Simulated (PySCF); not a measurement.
# 1-Propene, 3-chloro- (C3H5Cl): NMR shifts, electronic excitations and K edges in gas and solvents, part 2 of 2

PySCF 2.14.0. Atoms count from 0. The steps go on from the part before.

**6. Ultraviolet spectrum: wB97X-D/def2-SVPD**

What the job is given:

```
{"job": {"kind": "uv", "xc": "wB97X-D", "basis": "def2-SVPD", "dynamic": true, "nstates": 6, "ntriplets": 0}, "charge": 0, "multiplicity": 1}
C     -1.273397    -0.034941     0.414508
C     -0.141811     0.613974     0.139084
C      1.099130    -0.049375    -0.343977
Cl     2.467003     0.227147     0.791299
H     -2.167659     0.496093     0.749963
H     -1.348092    -1.122403     0.313089
H     -0.087905     1.702106     0.257534
H      1.424195     0.357880    -1.312208
H      0.968094    -1.135380    -0.442205
```

Method: TDDFT wB97X-D/def2-SVPD, vertical, gas phase, core orbitals frozen in the response.

Output:

```text
coarse grid: 7984 points
cycle   1  E = -577.1443717301  dE =  3.138e-01  |g| = 2.819e-01  |ddm| = 3.757e+00
cycle   2  E = -577.1553191775  dE = -1.095e-02  |g| = 2.466e-01  |ddm| = 1.032e+00
cycle   3  E = -577.1701849068  dE = -1.487e-02  |g| = 3.120e-02  |ddm| = 4.729e-01
cycle   4  E = -577.1704380204  dE = -2.531e-04  |g| = 1.766e-02  |ddm| = 8.428e-02
cycle   5  E = -577.1705219128  dE = -8.389e-05  |g| = 3.913e-03  |ddm| = 3.245e-02
cycle   6  E = -577.1705266141  dE = -4.701e-06  |g| = 9.613e-04  |ddm| = 1.111e-02
final grid: 72232 points
cycle   7  E = -577.2423845594  dE = -5.896e-05  |g| = 4.102e-03  |ddm| = 1.111e-01
cycle   8  E = -577.2423862374  dE = -1.678e-06  |g| = 3.267e-03  |ddm| = 1.624e-02
cycle   9  E = -577.2423888254  dE = -2.588e-06  |g| = 5.379e-04  |ddm| = 5.532e-03
cycle  10  E = -577.2423888962  dE = -7.080e-08  |g| = 2.441e-04  |ddm| = 1.382e-03
cycle  11  E = -577.2423889116  dE = -1.538e-08  |g| = 4.316e-05  |ddm| = 4.872e-04
cycle  12  E = -577.2423889122  dE = -5.591e-10  |g| = 1.083e-05  |ddm| = 1.004e-04
converged SCF energy = -577.2423889122

Static polarisability (au): isotropic 53.364, principal 44.125 45.493 70.475

Singlet excitations
state   eV       nm        f      main configurations
  1   6.8744    180.4   0.12105   H->L 0.52, H-2->L 0.36
  2   6.8909    179.9   0.00055   H-1->L 0.84
  3   7.3394    168.9   0.29578   H-2->L 0.49, H->L 0.39
  4   7.8321    158.3   0.13847   H->L+1 0.85
  5   8.1521    152.1   0.00228   H-3->L 0.50, H-2->L+1 0.14, H-1->L+1 0.09
  6   8.2694    149.9   0.01086   H-1->L+1 0.54, H-1->L+2 0.13
```

Run time: 14 s. Hardware: 1 thread, shared host.

Frontier orbitals and where they lie:

```tsv
orbital	eV	atoms
HOMO−3	-12.48	C0 24 %, C1 24 %, H6 14 %
HOMO−2	-10.62	Cl3 68 %, C2 13 %, C1 8 %
HOMO−1	-10.41	Cl3 79 %, C2 12 %, H7 5 %
HOMO	-9.84	C0 35 %, C1 34 %, Cl3 16 %
LUMO	1.23	C0 30 %, C1 24 %, Cl3 20 %
LUMO+1	2.35	Cl3 21 %, C0 20 %, C2 16 %
LUMO+2	2.93	Cl3 37 %, C0 22 %, H5 12 %
```

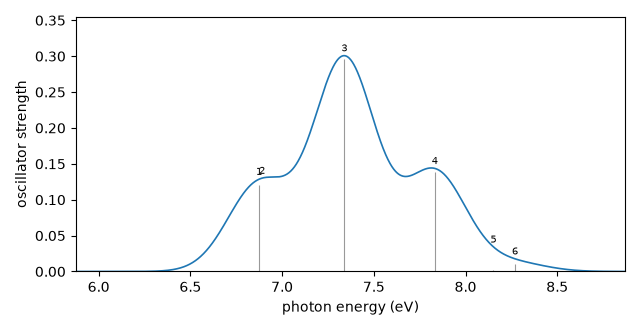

Absorption spectrum from the 6 singlet states computed; above the last one it falls off for lack of states. Lines are broadened to a width of 0.40 eV (Gaussian).

Ground-state properties from the same run:

```tsv
property	computed	measured
dipole moment (D)	2.09	1.94
polarisability (Å³)	7.91	7.40
HOMO–LUMO gap (eV)	11.07	–
−ε(HOMO) (eV)	9.84	–
C6 with itself (au)	1131	–
```

Measured: gas; NIST CCCBDB Release 22 (SRD 101), experimental dipoles; gas; NIST CCCBDB Release 22 (SRD 101), experimental polarizabilities.

**7. TDDFT and polarisability: wB97X-D/def2-SVPD in chloroform**

Same as in step 6 but for these lines:

```diff
@@ -1,2 +1,2 @@
-{"job": {"kind": "uv", "xc": "wB97X-D", "basis": "def2-SVPD", "dynamic": true, "nstates": 6, "ntriplets": 0}, "charge": 0, "multiplicity": 1}
+{"job": {"kind": "uv", "xc": "wB97X-D", "basis": "def2-SVPD", "solvent": "chloroform", "nstates": 6, "ntriplets": 0}, "charge": 0, "multiplicity": 1}
 C     -1.273397    -0.034941     0.414508
```

With the program's defaults for keys left out, this is: TDDFT wB97X-D/def2-SVPD, vertical, IEF-PCM chloroform (non-equilibrium linear response), core orbitals frozen in the response.

Output:

```text
coarse grid: 7984 points
cycle   1  E = -577.1507395236  dE =  3.077e-01  |g| = 2.719e-01  |ddm| = 3.757e+00
cycle   2  E = -577.1621592872  dE = -1.142e-02  |g| = 2.252e-01  |ddm| = 9.474e-01
cycle   3  E = -577.1743234202  dE = -1.216e-02  |g| = 2.828e-02  |ddm| = 4.169e-01
cycle   4  E = -577.1745572035  dE = -2.338e-04  |g| = 1.520e-02  |ddm| = 8.642e-02
cycle   5  E = -577.1746207487  dE = -6.355e-05  |g| = 3.474e-03  |ddm| = 3.184e-02
cycle   6  E = -577.1746246994  dE = -3.951e-06  |g| = 8.612e-04  |ddm| = 1.159e-02
final grid: 72232 points
cycle   7  E = -577.2464921910  dE = -5.872e-05  |g| = 4.007e-03  |ddm| = 1.123e-01
cycle   8  E = -577.2464940920  dE = -1.901e-06  |g| = 2.990e-03  |ddm| = 1.578e-02
cycle   9  E = -577.2464962469  dE = -2.155e-06  |g| = 4.831e-04  |ddm| = 5.064e-03
cycle  10  E = -577.2464963056  dE = -5.865e-08  |g| = 2.206e-04  |ddm| = 1.353e-03
cycle  11  E = -577.2464963181  dE = -1.254e-08  |g| = 3.345e-05  |ddm| = 4.757e-04
cycle  12  E = -577.2464963185  dE = -3.797e-10  |g| = 1.150e-05  |ddm| = 9.687e-05
converged SCF energy = -577.2464963185

Static polarisability (au): isotropic 65.773, principal 54.724 56.185 86.410

Singlet excitations
state   eV       nm        f      main configurations
  1   6.8498    181.0   0.33329   H->L 0.79, H-2->L 0.11
  2   7.0227    176.5   0.00700   H-1->L 0.79, H-2->L 0.08
  3   7.2723    170.5   0.20691   H-2->L 0.68, H->L 0.16
  4   7.8198    158.6   0.12934   H->L+1 0.87
  5   8.1145    152.8   0.00378   H-3->L 0.67, H-2->L+1 0.11
  6   8.4067    147.5   0.02243   H-1->L+1 0.59, H->L+2 0.08
```

Run time: 11 s. Hardware: 1 thread, shared host.

In short: HOMO -9.73 eV, LUMO 1.32 eV; lowest singlet 6.85 eV.

**8. Core excitations: BHandHLYP/def2-SVPD+aug-pcX-1+pcseg-1**

Same as in step 7 but for these lines:

```diff
@@ -1,2 +1,2 @@
-{"job": {"kind": "uv", "xc": "wB97X-D", "basis": "def2-SVPD", "solvent": "chloroform", "nstates": 6, "ntriplets": 0}, "charge": 0, "multiplicity": 1}
+{"job": {"kind": "xas", "xc": "BHandHLYP", "basis": {"default": "aug-pcX-1", "H": "pcseg-1", "Cl": "def2-SVPD"}}, "charge": 0, "multiplicity": 1}
 C     -1.273397    -0.034941     0.414508
```

Level: core-valence-separated TDA BHandHLYP/aug-pcX-1 H:pcseg-1 Cl:def2-SVPD, K edges, non-relativistic, gas phase.

Output:

```text
coarse grid: 7984 points
cycle   1  E = -577.1942087430  dE =  3.240e-01  |g| = 2.839e-01  |ddm| = 3.360e+00
cycle   2  E = -577.2055698550  dE = -1.136e-02  |g| = 2.345e-01  |ddm| = 7.449e-01
cycle   3  E = -577.2186784959  dE = -1.311e-02  |g| = 4.459e-02  |ddm| = 3.002e-01
cycle   4  E = -577.2191023720  dE = -4.239e-04  |g| = 2.305e-02  |ddm| = 8.542e-02
cycle   5  E = -577.2192330357  dE = -1.307e-04  |g| = 4.111e-03  |ddm| = 2.605e-02
cycle   6  E = -577.2192369661  dE = -3.930e-06  |g| = 9.807e-04  |ddm| = 4.593e-03
final grid: 72232 points
cycle   7  E = -577.2705890232  dE = -3.729e-05  |g| = 2.208e-03  |ddm| = 2.442e-02
cycle   8  E = -577.2705891208  dE = -9.769e-08  |g| = 1.917e-03  |ddm| = 4.567e-03
cycle   9  E = -577.2705900209  dE = -9.001e-07  |g| = 3.412e-04  |ddm| = 2.374e-03
cycle  10  E = -577.2705900459  dE = -2.497e-08  |g| = 1.587e-04  |ddm| = 5.306e-04
cycle  11  E = -577.2705900524  dE = -6.499e-09  |g| = 1.787e-05  |ddm| = 1.698e-04
cycle  12  E = -577.2705900525  dE = -1.257e-10  |g| = 7.988e-06  |ddm| = 3.374e-05
converged SCF energy = -577.2705900525

C K edge
   eV          f      from atoms
  282.469   0.05918   C0
  282.712   0.06105   C1
  284.853   0.06268   C2
  285.982   0.00970   C0
  286.201   0.01557   C1
  286.348   0.03024   C0
  286.944   0.00447   C1
  287.146   0.00247   C0
  287.242   0.00884   C2
  287.473   0.00203   C1
  287.490   0.00333   C0
  287.516   0.00245   C1
  287.621   0.02177   C2
  287.813   0.02551   C2
  287.815   0.00660   C0
  287.949   0.00518   C1
```

Wall time 9.2 s (1 thread, shared host).

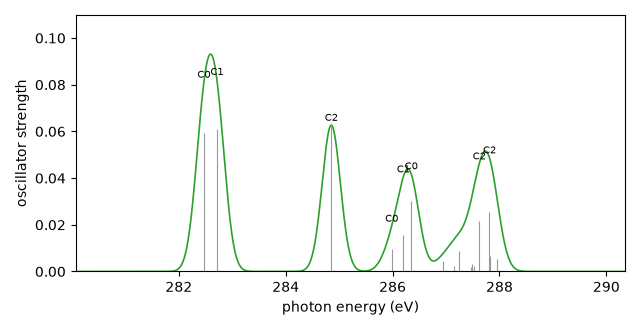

The C K edge. Lines are broadened to a width of 0.40 eV (Gaussian).

**9. Run by run: NMR shifts**

Shifts (ppm), means over like atoms, with basis size and wall time:

```tsv
run	C1	C0	C2	H6	H5	H4	H7	functions	time
PBE0/pcSseg-1 in chloroform	145.0	128.7	52.9	6.17	5.71	5.60	4.08	100	8.9 s
WP04/pcSseg-1 in chloroform	142.9	126.9	56.6	5.83	5.40	5.33	4.00	100	7.4 s
wB97X-D/pcSseg-1 in chloroform	145.2	129.6	52.1	6.13	5.72	5.62	4.03	100	9 s
```

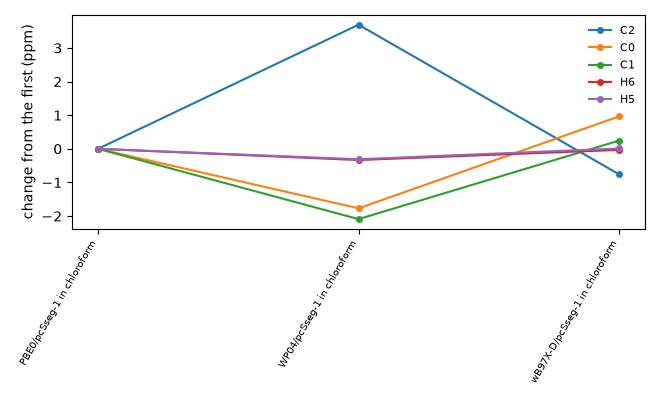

How five of the tabulated atoms move from run to run.

**10. Side by side: electronic excitations**

Excitations and ground-state properties, with basis size and wall time:

```tsv
run	lowest singlet (eV)	brightest (eV)	f	gap (eV)	α (Å³)	μ (D)	functions	time
wB97X-D/def2-SVPD	6.87	7.34	0.296	11.07	7.91	2.09	127	14 s
wB97X-D/def2-SVPD in chloroform	6.85	6.85	0.333	11.06	9.75	2.56	127	11 s
```

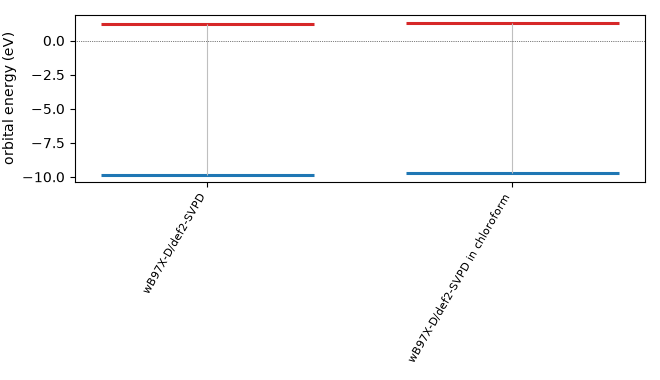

HOMO (blue) and LUMO (red) run by run.

**11. Outcome**

What follows sums up all 2 parts.

| quantity | value |
| --- | --- |
| point group | C1 |
| rotational constants (main isotopes) | 21.78, 2.79, 2.70 GHz |
| 13C shifts against TMS (PBE0/pcSseg-1, chloroform) | 145.0, 128.7, 52.9 ppm |
| 1H shifts against TMS (PBE0/pcSseg-1, chloroform, means over atoms taken as alike) | 6.17, 5.71, 5.60, 4.08 ppm |
| shieldings of Cl (PBE0/pcSseg-1, chloroform) | Cl3 845.6 ppm |
| lowest singlet (wB97X-D/def2-SVPD) | 6.87 eV (180 nm), f = 0.121 |
| brightest single state of those computed | state 3, 7.34 eV, f = 0.296 |
| C K edge | first line 282.47 eV, strongest 284.85 eV (f = 0.063) |
| range of the shift of C2 | 52.1 to 56.6 ppm |
| range of the lowest singlet | 6.85 to 6.87 eV |

What this shows: Relaxing lowered the energy by 0.030 eV in 4 steps; the close pair that moved most is C0–H5, from 1.078 to 1.095 Å. H6 (hydrogen on an alkene CH) lies farthest downfield among hydrogen, at 6.17 ppm; a vinylic proton, deshielded by the sp2 carbon and the C=C anisotropy. At PBE0/pcSseg-1: Shielding is most anisotropic at Cl3 (span 430 ppm, paramagnetic term -300 ppm). The first singlet state (HOMO→LUMO 0.52, HOMO−2→LUMO 0.36) lies at 6.87 eV and is bright; of the 6 states computed, the strongest absorption comes from state 3 at 7.34 eV. The dipole moment, 2.09 D, compares with 1.94 D measured. The polarisability is 7 % above the measured 7.40 Å³. At the C edge the strongest single line lifts a 1s electron of C2 into several orbitals, led by LUMO (weight 0.47), 2.4 eV above the first line. Absolute edge energies from this method are off by several eV; spacings are better. The lowest singlet runs from 6.85 eV (wB97X-D/def2-SVPD in chloroform) to 6.87 eV (wB97X-D/def2-SVPD), while the orbital gap spans 11.06 to 11.07 eV. The lowest state need not be the same one in every run.
